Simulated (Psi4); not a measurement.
# C2H4F2 (SMILES CC(F)F) at B3LYP/6-31G(d) (Cartesian functions)

Aim: the vertical ionisation energy of C2H4F2 at B3LYP/6-31G* (Cartesian functions), from 2 runs. 

The calculation is run with Psi4 1.11.

**The experiment to reproduce.**

NIST CCCBDB quotes, for the gas: dipole moment 2.27 D.

The runs below are set against these values where they give the same quantity.

### 1 The structure to begin with

C2H4F2: 8 atoms, total charge 0, spin state singlet. As SMILES, `CC(F)F`. The shape is that of a PBE0-D4/def2-TZVP optimisation.

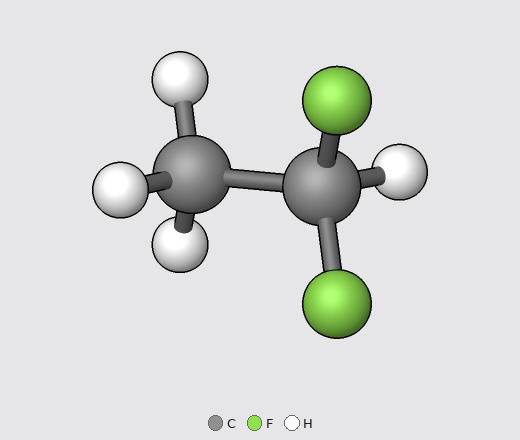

The structure, seen from a chosen angle (carbon grey, fluorine green, hydrogen white).

### 2 The energy at B3LYP/6-31G(d) (Cartesian functions)

File input.in:

```
memory 1600 MB

molecule geom {
  0 1
  C
  C 1 r2
  F 2 r3 1 a3
  F 2 r4 3 a4 1 d4
  H 1 r5 2 a5 3 d5
  H 1 r6 5 a6 2 d6
  H 1 r7 6 a7 5 d7
  H 2 r8 3 a8 4 d8

  r2 = 1.497153
  r3 = 1.360582
  a3 = 110.30092
  r4 = 1.36068
  a4 = 107.00015
  d4 = 119.98769
  r5 = 1.090884
  a5 = 109.42449
  d5 = 58.94409
  r6 = 1.090536
  a6 = 109.31004
  d6 = 120.3418
  r7 = 1.090462
  a7 = 109.05813
  d7 = -119.46849
  r8 = 1.095098
  a8 = 107.46292
  d8 = 115.15348
  symmetry c1
  no_reorient
  no_com
}

set {
  puream false
  e_convergence 1e-09
  d_convergence 1e-08
  scf_type pk
  dft_radial_points 99
  dft_spherical_points 590
}

energy_value, wavefunction = energy("b3lyp/6-31G*", return_wfn=True)
oeprop(wavefunction, "MAYER_INDICES", "DIPOLE", "WIBERG_LOWDIN_INDICES")
```

Command:

```sh
$ psi4 -i input.in -o input.out -n 1
```

input.out:

```text
[...]
  Running in c1 symmetry.
[...]
  Nuclear repulsion =  132.710588989143417
[...]
  Multiplicity = 1
[...]
  Nalpha       = 17
  Nbeta        = 17
[...]
    Number of basis functions: 68
[...]
   @RKS iter   1:  -278.14276014877839   -2.91413e-01   8.76891e-03 DIIS/ADIIS
[...]
   @RKS iter  10:  -278.30129799614218   -1.47793e-12   9.83729e-09 DIIS
[...]
    Orbital Energies [Eh]
    ---------------------
    Doubly Occupied:
       1A    -24.690912     2A    -24.690874     3A    -10.338431
       4A    -10.193042     5A     -1.237748     6A     -1.178304
       7A     -0.772544     8A     -0.642343     9A     -0.544409
      10A     -0.532472    11A     -0.495211    12A     -0.427562
      13A     -0.414602    14A     -0.396545    15A     -0.387925
      16A     -0.375518    17A     -0.329004
[...]
  @RKS Final Energy:  -278.30129799614218
   => Energetics <=
    Nuclear Repulsion Energy =            132.7105889891434174
    One-Electron Energy =                -647.4007507515191264
    Two-Electron Energy =                 263.3224362694927549
    DFT Exchange-Correlation Energy =     -26.9335725032591569
    Empirical Dispersion Energy =           0.0000000000000000
    VV10 Nonlocal Energy =                  0.0000000000000000
    Total Energy =                       -278.3012979961421252
[...]
 Multipole Moments:
 ------------------------------------------------------------------------------------
     Multipole            Electronic (a.u.)      Nuclear  (a.u.)        Total (a.u.)
 ------------------------------------------------------------------------------------
 L = 1.  Multiply by 2.5417464519 to convert [e a0] to [Debye]
 Dipole X            :         -1.9848362            2.4446374            0.4598013
 Dipole Y            :         -1.1929453            1.4691271            0.2761818
 Dipole Z            :          5.0303892           -5.5703105           -0.5399214
 Magnitude           :                                                    0.7610576
[...]
```

Run time: 9.9 s. Hardware: 1 thread of Intel Xeon Platinum 8488C (Sapphire Rapids), shared host; peak memory 1.1 GiB.

### 3 The doublet cation: energy and gradient at UB3LYP/6-31G(d) (Cartesian functions)

File calc.py:

```python
import psi4

psi4.set_memory('1600 MB')
psi4.set_num_threads(1)
psi4.core.set_output_file('c2h4f2.out', False)

geom = psi4.geometry("""
1 2
C      0.003300     0.777600     0.023300
C     -0.052000    -0.718200    -0.008200
F      0.925500    -1.243400     0.779100
F      0.168200    -1.172100    -1.271900
H      0.981400     1.111900    -0.325400
H     -0.157200     1.132800     1.041800
H     -0.771000     1.190600    -0.624000
H     -1.006100    -1.136400     0.329500
units angstrom
symmetry c1
no_reorient
no_com
""")

options = {'basis': '6-31G*', 'reference': 'uks', 'puream': False, 'e_convergence': 1e-09, 'd_convergence': 1e-08, 'scf_type': 'pk', 'dft_radial_points': 99, 'dft_spherical_points': 590, 'maxiter': 200}
psi4.set_options(options)

result, w = psi4.gradient("B3LYP", molecule=geom, return_wfn=True)
psi4.oeprop(w, "DIPOLE", "WIBERG_LOWDIN_INDICES", "MULLIKEN_CHARGES")
print('gradient / Eh bohr^-1')
print(result.np.round(6))
print(f'energy = {w.energy():.10f} Eh')
```

Command:

```sh
$ python calc.py
```

c2h4f2.out:

```text
[...]
  Running in c1 symmetry.
[...]
  Nuclear repulsion =  132.710581920423635
[...]
  Multiplicity = 2
[...]
  Nalpha       = 17
  Nbeta        = 16
[...]
    Number of basis functions: 68
[...]
   @UKS iter   1:  -277.74199041083506    1.09357e-01   7.15884e-03 DIIS/ADIIS
[...]
   @UKS iter  15:  -277.86093302638483   -1.53477e-12   9.94941e-09 DIIS
[...]
   @S^2 Observed:                7.525121288E-01
[...]
    Orbital Energies [Eh]
    ---------------------
    Alpha Occupied:
       1A    -25.041378     2A    -25.041376     3A    -10.674374
       4A    -10.477497     5A     -1.569691     6A     -1.510976
       7A     -1.080787     8A     -0.949306     9A     -0.866726
      10A     -0.849432    11A     -0.803081    12A     -0.749412
      13A     -0.716635    14A     -0.705722    15A     -0.670602
      16A     -0.666089    17A     -0.661830
    Alpha Virtual:
      18A     -0.160835    19A     -0.150719    20A     -0.120906
      21A     -0.088555    22A     -0.058338    23A     -0.049751
      24A     -0.036911    25A      0.214353    26A      0.238308
[...]
  @UKS Final Energy:  -277.86093302638483
   => Energetics <=
    Nuclear Repulsion Energy =            132.7105819204236354
    One-Electron Energy =                -636.9293367009995563
    Two-Electron Energy =                 252.9203050539704805
    DFT Exchange-Correlation Energy =     -26.5624832997793980
    Empirical Dispersion Energy =           0.0000000000000000
    VV10 Nonlocal Energy =                  0.0000000000000000
    Total Energy =                       -277.8609330263848278
[...]
  -Total Gradient:
     Atom            X                  Y                   Z
    ------   -----------------  -----------------  -----------------
       1        0.013630536651    -0.064603472768    -0.007329280967
       2       -0.074601559380     0.069397940371     0.029990632569
       3        0.025353481496    -0.011865430484     0.009355385674
       4        0.012931923211    -0.010705728251    -0.024312583538
       5       -0.007359140109     0.009158984591     0.003040993790
       6        0.001786865530     0.004784879639    -0.004058819552
       7        0.004131294202     0.004551532329     0.002243551421
       8        0.024113666593    -0.000713241244    -0.008924909899
[...]
 Multipole Moments:
 ------------------------------------------------------------------------------------
     Multipole            Electronic (a.u.)      Nuclear  (a.u.)        Total (a.u.)
 ------------------------------------------------------------------------------------
 L = 1.  Multiply by 2.5417464519 to convert [e a0] to [Debye]
 Dipole X            :        -16.6111223           16.2482432           -0.3628792
 Dipole Y            :         35.7852641          -36.0639113           -0.2786472
 Dipole Z            :          7.5325108           -7.4128287            0.1196821
 Magnitude           :                                                    0.4729158
[...]
  Mulliken Charges: (a.u.)
   Center  Symbol    Alpha    Beta     Spin     Total
       1     C     3.35914  3.15512  0.20402 -0.51426
       2     C     2.85087  2.73645  0.11442  0.41267
       3     F     4.66041  4.41023  0.25019 -0.07064
       4     F     4.66048  4.41017  0.25031 -0.07065
       5     H     0.35984  0.33414  0.02570  0.30602
       6     H     0.35570  0.35577 -0.00007  0.28854
       7     H     0.35569  0.35576 -0.00007  0.28856
       8     H     0.39788  0.24236  0.15552  0.35976
   Total alpha = 17.00000, Total beta = 16.00000, Total charge =  1.00000
[...]
```

Standard output:

```text
gradient / Eh bohr^-1
[[ 0.013631 -0.064603 -0.007329]
 [-0.074602  0.069398  0.029991]
 [ 0.025353 -0.011865  0.009355]
 [ 0.012932 -0.010706 -0.024313]
 [-0.007359  0.009159  0.003041]
 [ 0.001787  0.004785 -0.004059]
 [ 0.004131  0.004552  0.002244]
 [ 0.024114 -0.000713 -0.008925]]
energy = -277.8609330264 Eh
```

It took 24 s on 1 thread of Intel Xeon Platinum 8488C (Sapphire Rapids), shared host; peak memory 1.1 GiB.

### 4 Results

Level: B3LYP/6-31G* (Cartesian functions).

| quantity | value |
| --- | --- |
| singlet C2H4F2: total energy | -278.30130 Eh |
| singlet C2H4F2: dipole moment | 1.93 D |
| singlet C2H4F2: HOMO energy | -8.95 eV |
| singlet C2H4F2: LUMO energy | 2.89 eV |
| singlet C2H4F2: HOMO–LUMO gap | 11.84 eV |
| doublet cation: total energy | -277.86093 Eh |
| doublet cation: HOMO energy (highest over α and β) | -17.84 eV |
| doublet cation: LUMO energy (lowest over α and β) | -15.01 eV |
| doublet cation: ⟨S²⟩ | 0.753 |
| doublet cation: largest force on an atom | 5.462 eV/Å |
| vertical ionisation energy (to the doublet cation) | 11.983 eV |

**Reading.** Removing an electron at fixed nuclei costs 11.98 eV (276 kcal/mol). −ε(HOMO) before ionisation, 8.95 eV, is 3.03 eV below this ionisation energy. At B3LYP/6-31G*: Experiment gives 2.27 D for the dipole moment (NIST CCCBDB), so the computed value is 0.34 D (15 %) too low. Mulliken charges (doublet cation) run from -0.51 on C1 to +0.41 on C2.
